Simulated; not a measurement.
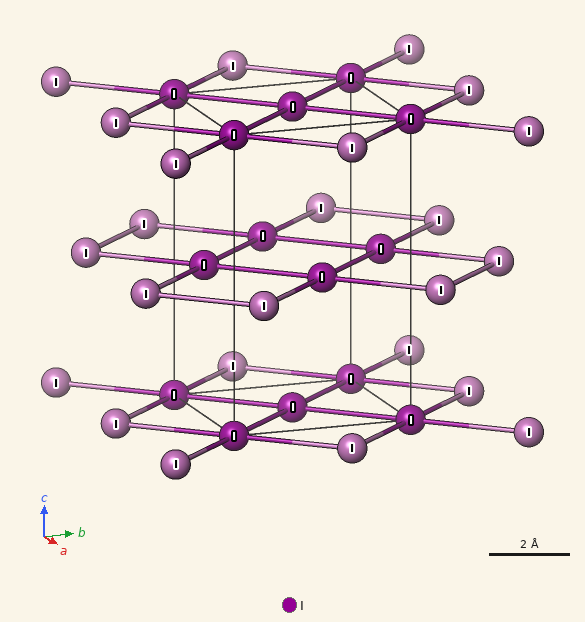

Figure 1. The structure as given in the input (ball-and-stick view of the cell 4 times as large as that of the calculation, set on its symmetry axes, seen slightly off an axis; neighbours outside the cell are drawn fainter). Near neighbours in the crystal (not all of them lie inside the picture): I has 4 I at 3.23 Å.

I: single-point calculation

The run: single-point calculation of I (Fmmm, 1 atom in the cell). Method and program: DFT PBE, scalar-relativistic, plane waves, PAW, no spin polarisation.

The structure derives from a Materials Project entry.

Output:
```
scf.n_extra_bands = 6 over 9 filled bands (N_el = 17.0): the run solves 15 bands
Engine: dft, aarch64-unknown-linux-gnu
Pseudopotentials: kind: paw
Pseudopotential: I, paw, valence charge 17, recommended cutoff 420 eV (normal), I.paw
Functional definition: PBE
  parameter kappa = 0.804
  parameter beta = 0.06672455060314922
  exchange = pbe_x(kappa = kappa, mu = beta*pi^2/3)
  correlation = pbe_c(beta = beta)
Crystal: 1 atoms, lattice volume = 40.553 Å³
Basis set: ecut = 420 eV, 797 PW (Γ), exchange–correlation on 48×48×60 points (8 copies of the dense FFT grid, shifted against one another)
Bands: 15, of which v1, the nominal top of the filled ones, is band 9 counted from 1 (8 counted from 0)
Symmetry: 8 space group operations
Space group: Fmmm (ITA 69), of the structure as read, at distance tolerance 3.4e-5 Å
k-points: 171 of 1000
Non-local potential: I, projectors of the file, l = 0: 2, l = 1: 2, l = 2: 2, l = 3: 2
PAW form: soft (Blöchl's): semilocal exchange-correlation on the pseudo side does not see the compensation charge
PAW one-centre angular grid: I, 590 points (default); XC on 64 Gauss nodes
Initial density: read from a saved state, or passed on in memory by an earlier SCF of this step, an earlier step, the calling program or the single point that the run made first
Stability of the state it starts from, as read at its close in the unpolarized treatment: not read negative (Ritz values of 1 − χ₀K, real part plus size of imaginary part, from 0.98 to 1.5, by its mixing steps under the symmetry group of the SCF that read it)
Initial wavefunctions: pseudopotential atomic-orbital guess
Functional: x = pbe(κ = 0.804, μ = 0.2195149727645171), c = pbe(β = 0.06672455060314922)
iter 1 solved again at ethr=7.67e-7 eV; its pass at ethr=3.10e-3 eV (dr2=1.30e-4 eV) is discarded
SCF iter   1: F=—  HF=-7512.790432 eV  |F-HF|=—  |Δ(HF+E_count)|=         —  Δρ=2.35e-6  dr2=2.78e-9  ethr=7.67e-7  ⟨swp⟩=2.7  Hψ=22685  notcnv=0
eigensolver tolerance schedule: the retry pair's looser diagonalisation over-reported the residual by 46983.00 of it (diagonalisation noise at an unbounded share of the residual, at the tolerance the schedule requests for it); recorded, not acted on — ethr = c·dr2/N_el stays at c = 1.0e-1
preconditioner: auto → LDOS  [metal: Δε(μ)=0.023 eV  Ē_g=14.984 eV  σ=0.050 eV  W_gap=0.25  n_scr=10 (ndim 8)  ℏωp=15.4 eV  f_vac=0.085  D(μ)=0.67/eV (n_scr^D=2)  β→1.0]
SCF iter   2: F=—  HF=-7512.790432 eV  |F-HF|=—  |Δ(HF+E_count)|=   1.10e-7  Δρ=1.69e-6  dr2=6.94e-10  ethr=1.63e-11  ⟨swp⟩=7.3  Hψ=13073  notcnv=0
SCF iter   3: F=-7512.790432 eV  HF=-7512.790432 eV  |F-HF|=1.55e-11  |Δ(HF+E_count)|=  2.29e-10  Δρ=4.15e-7  dr2=1.26e-11  ethr=4.08e-12  ⟨swp⟩=1.7  Hψ=7456  notcnv=0
SCF 1 converged in 3 iterations: F = -7512.790432 eV  dr2 = 1.26e-11
  greatest PAW one-centre occupation: 0.999 electrons in one spin orbital (limit 2), on the I atom at site 0 (counted from 0), in its partial waves of l = 2
SCF converged after 3 iterations
Free energy (F): -7512.790432 eV
Harris-Foulkes:  -7512.790432 eV  (|F-HF|=1.55e-11)
Internal energy: -7512.789596 eV  (E = F + TS)
E sigma→0 (E₀):  -7512.790014 eV
Entropy (-TS):   -0.000836 eV (-0.836 meV/atom)
Fermi energy:    5.964499 eV
--- Per-component energies (eV) ---
  E_band       = -388.242782
  E_kinetic    = 188.263402
  E_local      = -1987.494823  (includes V_loc(G=0)·N_el)
  E_nonlocal   = -92.352371
  E_hartree    = 1022.173921
  E_xc         = -127.802883
  E_vxc        = -128.166257  (∫ρ·V_xc dr)
  E_paw        = -4814.119610  (= ΣΔE_a)
  E_vpaw       = -412.840577  (= ΣTr[D̂ρ^β])
  E_aug_tail   = -0.000006  (compensation charges beyond the density's cutoff)
  E_ewald      = -1701.457224
  E_smearing   = -0.000836  (= −TS)
  E_closure    = -0.000000  (closes the sum)
  Σ components = -7512.790432   (vs F -7512.790432, Δ=0.00e0)
--- Forces (eV/Å), atoms counted from 1 ---
  atom   1  I      0.00000000     0.00000000     0.00000000
  max |Σ_I F_I| component: 3.94e-31 eV/Å
--- Band table (eV; the first three rows and the last of 171) ---
  k-point 0: bands = ["-39.3925", "-39.3735", "-39.1896", "-39.1464", "-39.1071", "-7.9315", "4.0131", "6.7290", "6.9896", "10.4966", "13.5401", "14.2220", "18.2857", "18.2891", "18.6078"]
  k-point 1: bands = ["-39.3925", "-39.3735", "-39.1896", "-39.1464", "-39.1071", "-7.9091", "3.7330", "6.7066", "6.9694", "10.9971", "13.4780", "14.0976", "18.4721", "18.5730", "18.7815"]
  k-point 2: bands = ["-39.3925", "-39.3735", "-39.1896", "-39.1463", "-39.1070", "-7.8492", "3.1139", "6.6492", "6.9176", "12.2720", "13.3276", "13.8217", "19.0057", "19.2879", "19.3183"]
  k-point 170: bands = ["-39.3853", "-39.3529", "-39.1960", "-39.1515", "-39.0930", "-5.1342", "1.8556", "2.1778", "5.1808", "9.8838", "11.7282", "16.4503", "16.6269", "17.9782", "18.3138"]
--- Band densities, each state counted as filled ---
  window                                       electrons  max residual (eV)  cut levels
  e_range: [-0.25, 0.25]                        0.316000             1.1e-4           0
  e_range: [-1.2, 0]                            0.856000             2.7e-6           0
  e_range: [0, 1.2]                             0.800000             1.7e-4           0
  e_range: [-5.24, -3.48]                       1.350000             2.2e-6           0
  e_range: [-3.48, -1.74]                       1.886000             2.0e-6           0
  e_range: [-5.25, 1.72]                        6.000000             1.7e-4           0
  e_range: [-13.93, -11.07]                     2.000000             2.3e-6           0
```

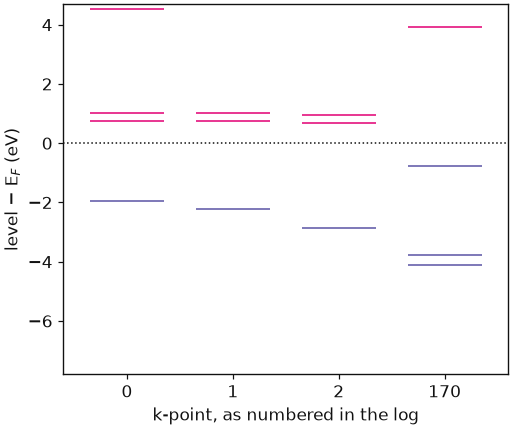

Figure 2. Kohn–Sham levels near the Fermi level (dotted) at the few k-points that the log prints; levels within 0.02 eV of each other stand side by side. The system is metallic on the full mesh.

This output came from the following input.

The input:
```yaml
crystal:
  lattice:
    - [2.1922454667, 2.3656004428, 0.0]
    - [2.1922454667, -2.3656004428, 0.0]
    - [-2.1922454667, 0.0, -3.9098401324]
  atoms:
    - { symbol: I, position: [0.0, 0.0, 0.0] }
basis:
  ecutwfc: 420
  fft_grid_basis: typed
kpoints:
  mp_grid: { grid: [10, 10, 10] }
hamiltonian:
  xc: pbe
  pseudopotentials: { kind: paw }
scf:
  occupations: { method: gaussian, width: 0.05 }
  n_extra_bands: 6
output:
  forces: true
  stress: false
  eigenvalues: true
  bader: false
  write_density: false
  volumetric_format: npy
  band_densities:
    - { e_range: [-0.25, 0.25] }
    - { e_range: [-1.2, 0.0] }
    - { e_range: [0.0, 1.2] }
    - { e_range: [-5.24, -3.48] }
    - { e_range: [-3.48, -1.74] }
    - { e_range: [-5.25, 1.72] }
    - { e_range: [-13.93, -11.07] }
  dos:
    e_range: [-30, 8]
    de: 0.02
    method: { smearing: { sigma: 0.03, scheme: gaussian } }
    projected: { site_lists: { I: [I] } }
checkpoint:
  read: start.run
  write: ck
  compress: false
  write_wavefunctions: false
  write_every: 100000
```

Run as:
```bash
dft run input.yaml --threads 1 --pin off --max-ram 2560MiB --backend cpu --events-out ev --progress --plain --runs-dir out
```

Summary:

- outcome: converged
- space group (tolerance 0.01 Å): Fmmm (69)
- electrons treated: 17
- free energy: −7512.7904 eV
- Fermi energy: 5.964 eV
- gap on the k-point mesh: none (metallic)
- largest force (length of the vector): under 0.001 eV/Å
- hardware: 1 thread of Arm Neoverse V1, 112 GiB of memory available, shared host
- wall time: 6.4 s
- peak memory: 0.33 GiB

Notes:

The cell holds an odd number of electrons but the run has no spin polarisation, so it comes out as a metal.
